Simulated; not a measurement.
# Zone-centre vibrations of Rb₂Te

Rb₂Te in the cubic space group Fm3̄m, a = 8.264 Å. The modes were computed with LDA by linear response, at the computed lattice constants. Each line is drawn with a width of 4 cm⁻¹, chosen for the plot; the lines are those of transverse modes, and the longitudinal ones of polar modes lie higher.

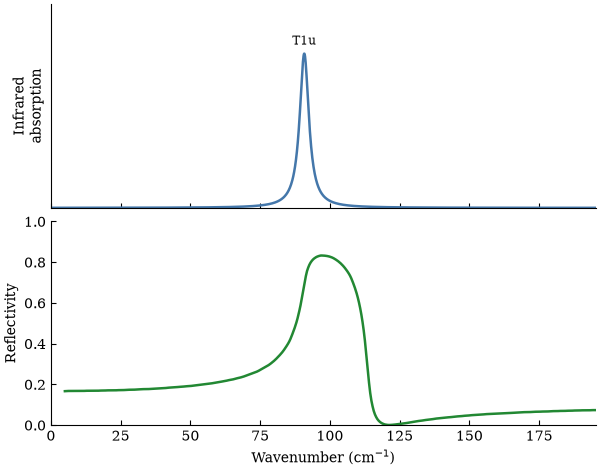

Of the 9 modes at the zone centre three are acoustic. The other 6 lie at two frequencies. Only the T1u mode at 90.8 cm⁻¹ shows in the infrared spectrum. The vibrations raise the dielectric constant from 3.63 (electrons alone) to 5.68. By the Lyddane–Sachs–Teller relation the longitudinal partner of the single infrared mode then lies at 114 cm⁻¹. More than 80 % of the light is reflected from about 95 to 105 cm⁻¹: the reststrahlen band. The reflectivity treats each mode as an oscillator whose damping is assumed to be 2 % of its frequency.

| frequency (cm⁻¹) | modes | symmetry | infrared (strongest = 100) |
| --- | --- | --- | --- |
| 75.9 | 3 | T2g | 0 |
| 90.8 | 3 | T1u | 100 |

The run says nothing on whether this crystal structure is the stable one.

Run time: 66 s on 2 threads of Arm Neoverse V1, shared host (DFPT phonons, LDA, Rb2Te, 3 atoms, k-mesh 6×6×6, cutoff 420 eV).
